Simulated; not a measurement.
# Field-gradient calculation, with input and output: GaGeTe

System: GaGeTe (R-3m, 6 atoms in the cell).
Method: DFT PBE+D3(BJ), scalar-relativistic, plane waves, PAW, no spin polarisation.

The structure derives from a Materials Project entry. Figures and captions count atoms from 1; the log counts them from 0 in places.

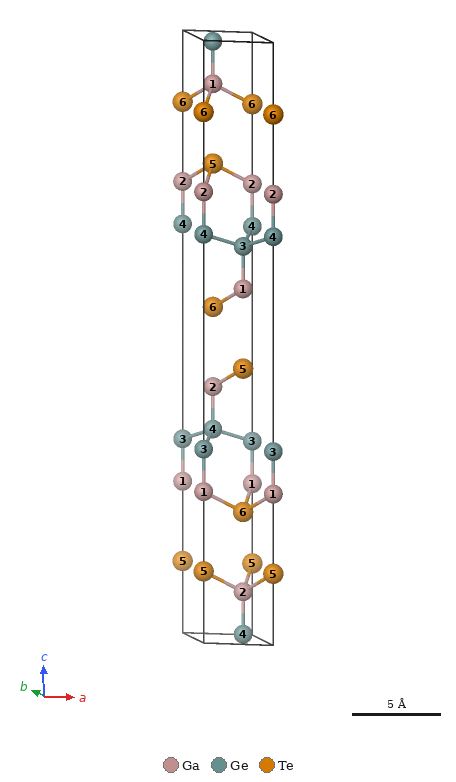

The input geometry (ball-and-stick view of the cell 3 times as large as that of the calculation, set on its symmetry axes, seen slightly off an axis; atoms are numbered from 1 in the order of the input).

## Summary

```tsv
quantity	value
outcome	converged
space group (tolerance 0.01 Å)	R-3m (166)
electrons treated	86
free energy	−30119.2066 eV
Fermi energy	8.030 eV
gap on the k-point mesh	0.04 eV
pressure	0.00 GPa
field gradient V_zz (10²¹ V/m²)	Ga −6.87, Ga −6.87, Ge −2.05, Ge −2.05, Te −16.50, Te −16.50
largest force (length of the vector)	under 0.001 eV/Å
hardware	4 threads of Arm Neoverse V2, 24 GiB of memory available, shared host
wall time	14 s (CPU time 55 s)
peak memory	1.3 GiB
```

## Remarks

The program warns: the field gradients leave out spin–orbit coupling.

## Input
```yaml
crystal:
  lattice:
    - [2.0335411641, 1.1740655385, 11.552415244]
    - [-2.0335411641, 1.1740655385, 11.552415244]
    - [0.0, -2.3481310769, 11.552415244]
  atoms:
    - { symbol: Ga, position: [0.2512464791, 0.2512464791, 0.2512464791] }
    - { symbol: Ga, position: [0.7487535209, 0.7487535209, 0.7487535209] }
    - { symbol: Ge, position: [0.3217432991, 0.3217432991, 0.3217432991] }
    - { symbol: Ge, position: [0.6782567009, 0.6782567009, 0.6782567009] }
    - { symbol: Te, position: [0.1189407562, 0.1189407562, 0.1189407562] }
    - { symbol: Te, position: [0.8810592438, 0.8810592438, 0.8810592438] }
basis:
  ecutwfc: 420
kpoints:
  mp_grid: { grid: [12, 12, 12] }
hamiltonian:
  xc: pbe
  dispersion: d3bj
scf:
  occupations: { method: gaussian, width: 0.1 }
output:
  forces: true
  stress: true
  eigenvalues: true
  efg: {}
checkpoint:
  read: start.run
  write: ck
  compress: false
  write_wavefunctions: false
  write_every: 100000
```

Launch command:
```bash
dft run input.yaml --threads 4 --pin off --max-ram 10240MiB --backend cpu --events-out ev --progress --plain --runs-dir out
```

## The program's output
```
basis.fft_grid_basis auto: the FFT boxes are laid along the combinations [[1, 0, -1], [0, 1, -1], [0, 0, 1]] of the cell's own vectors, 4.067, 4.067 and 11.789 Å long. The dense box has 30×30×80 points. Along the cell's own vectors, as sized, it would have 80×80×80, 7.11 times as many. Of the 12 symmetry operations that the crystal satisfies within crystal.symmetry.tolerance (time reversal apart; of a slab, those that keep its plane) the dense box along the cell's own vectors carries 12, and the one as laid loses 8 of those. basis.fft_grid_basis: typed keeps the cell's own vectors: state it where this run's energies or levels are differenced outside the engine with another run's, or held beside a run that keeps those vectors.
Te: output.efg is read without spin–orbit coupling, which moves field gradients at and beside such atoms by some per cent and up to a factor of two; PAW files take it under magnetization.noncollinear and magnetization.spin_orbit
Engine: dft, aarch64-unknown-linux-gnu
Pseudopotentials: kind: paw
Pseudopotential: Ga, paw, valence charge 13, recommended cutoff 420 eV (normal), Ga.paw
Pseudopotential: Ge, paw, valence charge 14, recommended cutoff 420 eV (normal), Ge.paw
Pseudopotential: Te, paw, valence charge 16, recommended cutoff 420 eV (normal), Te.paw
Functional definition: PBE
  parameter kappa = 0.804
  parameter beta = 0.06672455060314922
  exchange = pbe_x(kappa = kappa, mu = beta*pi^2/3)
  correlation = pbe_c(beta = beta)
Crystal: 6 atoms, lattice volume = 165.489 Å³
Basis set: ecut = 420 eV, 3219 PW (Γ), FFT grids on a1−a3, a2−a3, a3, exchange–correlation on 60×60×160 points (8 copies of the dense FFT grid, shifted against one another)
Bands: 52, of which v1, the nominal top of the filled ones, is band 43 counted from 1 (42 counted from 0)
Symmetry: 12 space group operations
Space group: R-3m (ITA 166), of the structure as read, at distance tolerance 5.5e-5 Å
k-points: 189 of 1728
Non-local potential: Ga, projectors of the file, l = 0: 2, l = 1: 2, l = 2: 3, l = 3: 1
Non-local potential: Ge, projectors of the file, l = 0: 2, l = 1: 2, l = 2: 3, l = 3: 1
Non-local potential: Te, projectors of the file, l = 0: 2, l = 1: 2, l = 2: 2, l = 3: 2
PAW form: soft (Blöchl's): semilocal exchange-correlation on the pseudo side does not see the compensation charge
PAW one-centre angular grid: Ga, 590 points (default); XC on 64 Gauss nodes
PAW one-centre angular grid: Ge, 590 points (default); XC on 64 Gauss nodes
PAW one-centre angular grid: Te, 590 points (default); XC on 64 Gauss nodes
Initial density: read from a saved state, or passed on in memory by an earlier SCF of this step, an earlier step, the calling program or the single point that the run made first
Initial wavefunctions: pseudopotential atomic-orbital guess
Functional: x = pbe(κ = 0.804, μ = 0.2195149727645171), c = pbe(β = 0.06672455060314922)
iter 1 solved again at ethr=4.01e-7 eV; its pass at ethr=3.10e-3 eV (dr2=3.45e-4 eV) is discarded
SCF iter   1: F=—  HF=-30119.206598 eV  |F-HF|=—  |Δ(HF+E_count)|=         —  Δρ=1.33e-6  dr2=4.81e-9  ethr=4.01e-7  ⟨swp⟩=3.2  Hψ=60399  notcnv=0
eigensolver tolerance schedule: the retry pair's looser diagonalisation over-reported the residual by 71751.83 of it (diagonalisation noise at an unbounded share of the residual, at the tolerance the schedule requests for it); recorded, not acted on — ethr = c·dr2/N_el stays at c = 1.0e-1
preconditioner: auto → Kerker (q_TF=auto, 2.446 Å⁻¹)  [metal: Δε(μ)=0.044 eV  Ē_g=12.949 eV  σ=0.100 eV  W_gap=0.24  n_scr=44 (ndim 8)  ℏωp=19.6 eV  f_vac=0.068  D(μ)=0.03/eV (n_scr^D=0)]
SCF iter   2: F=—  HF=-30119.206603 eV  |F-HF|=—  |Δ(HF+E_count)|=   5.50e-6  Δρ=6.51e-7  dr2=7.33e-10  ethr=5.59e-12  ⟨swp⟩=9.3  Hψ=50717  notcnv=0
SCF iter   3: F=-30119.206603 eV  HF=-30119.206603 eV  |F-HF|=2.84e-10  |Δ(HF+E_count)|=  2.55e-10  Δρ=3.85e-7  dr2=3.29e-10  ethr=1.00e-12  ⟨swp⟩=1.0  Hψ=27400  notcnv=0
SCF 1 converged in 3 iterations: F = -30119.206603 eV  dr2 = 3.29e-10
  greatest PAW one-centre occupation: 0.998 electrons in one spin orbital (limit 2), on the Ge atom at site 3 (counted from 0), in its partial waves of l = 2
SCF converged after 3 iterations
Free energy (F): -30119.206603 eV
Harris-Foulkes:  -30119.206603 eV  (|F-HF|=2.84e-10)
Internal energy: -30119.206440 eV  (E = F + TS)
E sigma→0 (E₀):  -30119.206522 eV
Entropy (-TS):   -0.000163 eV (-0.027 meV/atom)
Fermi energy:    8.029517 eV
--- Per-component energies (eV) ---
  E_band       = -1001.724433
  E_kinetic    = 814.188508
  E_local      = -12485.532733  (includes V_loc(G=0)·N_el)
  E_nonlocal   = 1064.674774
  E_hartree    = 6131.684588
  E_xc         = -537.337036
  E_vxc        = -452.543472  (∫ρ·V_xc dr)
  E_paw        = -17340.687667  (= ΣΔE_a)
  E_vpaw       = -2205.880764  (= ΣTr[D̂ρ^β])
  E_aug_tail   = -0.000028  (compensation charges beyond the density's cutoff)
  E_ewald      = -7764.322183
  E_disp       = -1.874663  (pairwise vdW)
  E_smearing   = -0.000163  (= −TS)
  E_closure    = -0.000000  (closes the sum)
  Σ components = -30119.206603   (vs F -30119.206603, Δ=0.00e0)
--- Forces (eV/Å), atoms counted from 1 ---
  atom   1  Ga    -0.00000000     0.00000000     0.00019859
  atom   2  Ga    -0.00000000    -0.00000000    -0.00019859
  atom   3  Ge     0.00000000     0.00000000     0.00024914
  atom   4  Ge     0.00000000    -0.00000000    -0.00024914
  atom   5  Te     0.00000000     0.00000000     0.00020534
  atom   6  Te     0.00000000    -0.00000000    -0.00020534
  max |Σ_I F_I| component: 7.95e-19 eV/Å
--- Stress (GPa, compression-positive) ---
        0.001198       0.000000       0.000000
        0.000000       0.001198      -0.000000
        0.000000      -0.000000       0.000853
  P = ⅓ Tr σ = 0.0011 GPa (0.011 kbar)
--- PAW observables at the nuclei: V_zz in 10²¹ V/m², potentials from the cell's mean, atoms counted from 1 ---
  atom   1  Ga V_zz =    -6.866694   η = 0.0000   by run symmetry: allowed
            electrostatic potential = -4130.432015 V   contact ρ = none
  atom   2  Ga V_zz =    -6.866694   η = 0.0000   by run symmetry: allowed
            electrostatic potential = -4130.432015 V   contact ρ = none
  atom   3  Ge V_zz =    -2.054286   η = 0.0000   by run symmetry: allowed
            electrostatic potential = -4321.187547 V   contact ρ = none
  atom   4  Ge V_zz =    -2.054286   η = 0.0000   by run symmetry: allowed
            electrostatic potential = -4321.187547 V   contact ρ = none
  atom   5  Te V_zz =   -16.499955   η = 0.0000   by run symmetry: allowed
            electrostatic potential = -8646.205470 V   contact ρ = none
  atom   6  Te V_zz =   -16.499955   η = 0.0000   by run symmetry: allowed
            electrostatic potential = -8646.205470 V   contact ρ = none
--- Band table (eV; the first three rows and the last of 189) ---
  k-point 0: bands = ["-29.1837", "-29.1837", "-29.1836", "-29.1836", "-29.1294", "-29.1294", "-29.1282", "-29.1282", "-29.1109", "-29.1105", "-16.8276", "-16.8276", "-16.7643", "-16.7643", "-16.7164", "-16.6911", "-16.6090", "-16.6090", "-16.5836", "-16.5836", "-7.4046", "-7.4046", "-7.4044", "-7.4044", "-7.3930", "-7.3839", "-7.3450", "-7.3450", "-7.3447", "-7.3447", "-4.9014", "-4.5520", "-3.6449", "1.0394", "2.1989", "5.3009", "6.5225", "6.5225", "6.6570", "6.7833", "6.7833", "7.1678", "7.1678", "8.2990", "9.3013", "9.4733", "10.4902", "10.4902", "11.4988", "11.4988", "11.8181", "11.8181"]
  k-point 1: bands = ["-29.1837", "-29.1836", "-29.1835", "-29.1834", "-29.1295", "-29.1295", "-29.1283", "-29.1282", "-29.1108", "-29.1104", "-16.8300", "-16.8287", "-16.7618", "-16.7600", "-16.7179", "-16.6895", "-16.6140", "-16.6132", "-16.5809", "-16.5797", "-7.4103", "-7.4097", "-7.4032", "-7.4030", "-7.3897", "-7.3815", "-7.3465", "-7.3462", "-7.3452", "-7.3449", "-4.8331", "-4.4882", "-3.5743", "1.0386", "2.2432", "5.0189", "5.8741", "6.0048", "6.3846", "6.6344", "6.7281", "7.0134", "7.0621", "8.9968", "9.5579", "9.8777", "10.3090", "10.6781", "11.3778", "11.6152", "11.7129", "12.1216"]
  k-point 2: bands = ["-29.1837", "-29.1836", "-29.1828", "-29.1827", "-29.1297", "-29.1295", "-29.1286", "-29.1282", "-29.1104", "-29.1101", "-16.8351", "-16.8304", "-16.7574", "-16.7495", "-16.7224", "-16.6842", "-16.6243", "-16.6204", "-16.5775", "-16.5728", "-7.4227", "-7.4218", "-7.3995", "-7.3993", "-7.3844", "-7.3770", "-7.3499", "-7.3498", "-7.3456", "-7.3453", "-4.6343", "-4.3035", "-3.3656", "1.0014", "2.3346", "4.1899", "4.8383", "5.0776", "6.0682", "6.2799", "6.3740", "6.7995", "7.0634", "9.2214", "9.6645", "10.0203", "10.5000", "11.0548", "11.6914", "11.9717", "11.9882", "12.5389"]
  k-point 188: bands = ["-29.1837", "-29.1837", "-29.1836", "-29.1836", "-29.1294", "-29.1294", "-29.1282", "-29.1282", "-29.1109", "-29.1105", "-16.8276", "-16.8276", "-16.7643", "-16.7643", "-16.7164", "-16.6911", "-16.6090", "-16.6090", "-16.5836", "-16.5836", "-7.4045", "-7.4045", "-7.4045", "-7.4045", "-7.3931", "-7.3839", "-7.3450", "-7.3450", "-7.3448", "-7.3448", "-4.8400", "-4.6532", "-3.5857", "0.7397", "3.0288", "4.1493", "6.5919", "6.5919", "6.6727", "6.6727", "7.2133", "7.2133", "8.0227", "8.0670", "8.6783", "9.4543", "10.5188", "10.5188", "11.3569", "11.3569", "11.9074", "11.9074"]
```

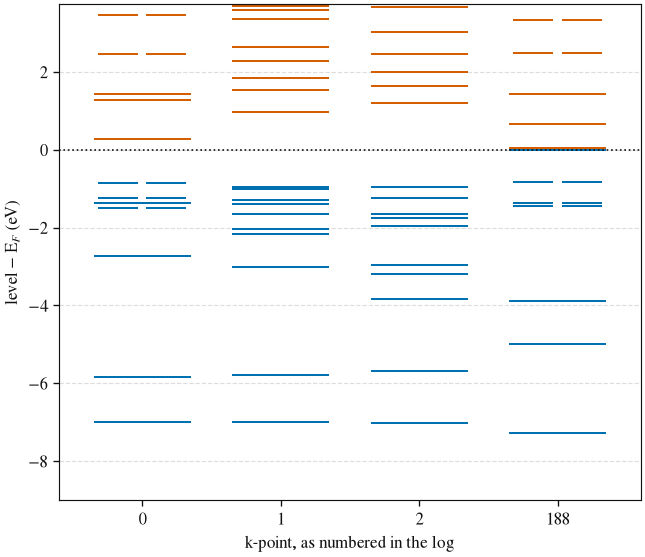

Kohn–Sham levels near the Fermi level (dotted) at the few k-points that the log prints; levels within 0.02 eV of each other stand side by side. Among these points the highest filled and lowest empty levels are 0.04 eV apart, which is the gap on the mesh.
